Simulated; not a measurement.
# MgO (Periclase, Fm-3m): ε∞ across the axis, mean against strain, fitted and tested on a withheld row

The database entry behind the starting cell differs from later determinations by our own check (about 0.1 % long), so it need not match the best structure at ambient conditions.

System: MgO (Periclase, Fm-3m), 1 O and 1 Mg in the cell. From the study “MgO (Periclase, Fm-3m): modes against biaxial strain in the (001) plane”.

Method: DFT LDA, scalar-relativistic, plane waves, PAW; PAW set soft_1. Settings shared by all rows: cutoff 420 eV. The PAW files were made for PBE; the program adapts parts of them to the functional of the run, but their partial waves stay those of PBE, an approximation that was not tested in this session. Only the zone centre was solved, so an instability at another wavevector cannot show here.

Stress is positive in compression; energies are extrapolated to zero smearing, and E0 is that at rest; the axis is the normal of the plane; the edges not held and the atoms are relaxed in each cell.

The table, with one value held back:

```csv
strain (%),"ε∞ across the axis, mean"
-4,3.0786
-3,3.1038
-2,3.1296
-1,?
0,3.1830
1,3.2106
2,3.2388
3,3.2674
4,3.2966
```

**Question.** What ε∞ across the axis, mean should the row at strain = -1 % hold? Fit a suitable law to the other rows.

**Law.** No simple law fixes how ε∞ follows the strain; it is smooth while the state stays the same, so a cubic is fitted. In symbols, ε∞ = c0 + c1 x + c2 x² + c3 x³, x in %.

**Fit.** Least squares on 8 rows gives c0 = 3.18303, c1 = 0.027304, c2 = 2.8612e-4 and c3 = -3.4350e-6.

```csv
strain (%),computed,fit,computed − fit
-4,3.0786,3.07861,-0.00001
-3,3.1038,3.10379,0.00001
-2,3.1296,3.12959,0.00001
0,3.1830,3.18303,-0.00003
1,3.2106,3.21062,-0.00002
2,3.2388,3.23875,0.00005
3,3.2674,3.26742,-0.00002
4,3.2966,3.29660,0.00000
```

At zero strain ε∞ changes by 0.858 % for each percent of strain.

**Prediction.** At strain = -1 % the law predicts 3.15602. The computed value is 3.1560, within one unit of its last digit of the prediction. The row lies between fitted rows, so this is an interpolation. The miss is of the size of the rounding of the printed values.

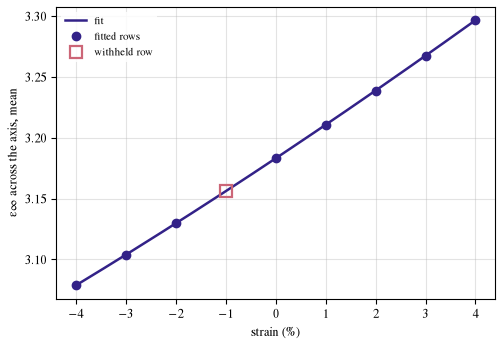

The rows, the fitted law and the withheld row.

Measured cost of this study's runs, whether or not they are used above (LDA, MgO, 2 atoms, cutoff 420 eV), all on 4 threads of Arm Neoverse V2, shared host:

| run | k-mesh | runs | wall time |
| --- | --- | --- | --- |
| cell relaxation | 10×10×10 | 1 | 1.8 s |
| cell relaxation | 12×12×12 | 9 | 0.64 to 3.5 s each |
| DFPT phonons | 12×12×12 | 9 | 3.4 to 14 s each |

[Logs are printed without paths, hosts, clocks, repeated set-up lines and the standing remarks that a program may print on its own settings, such as how far it seeks lower states.]

[Hosts, paths, dates, database ids (printed as entryN), source tags and the programs' standing remarks are cut or masked in the printed files.]
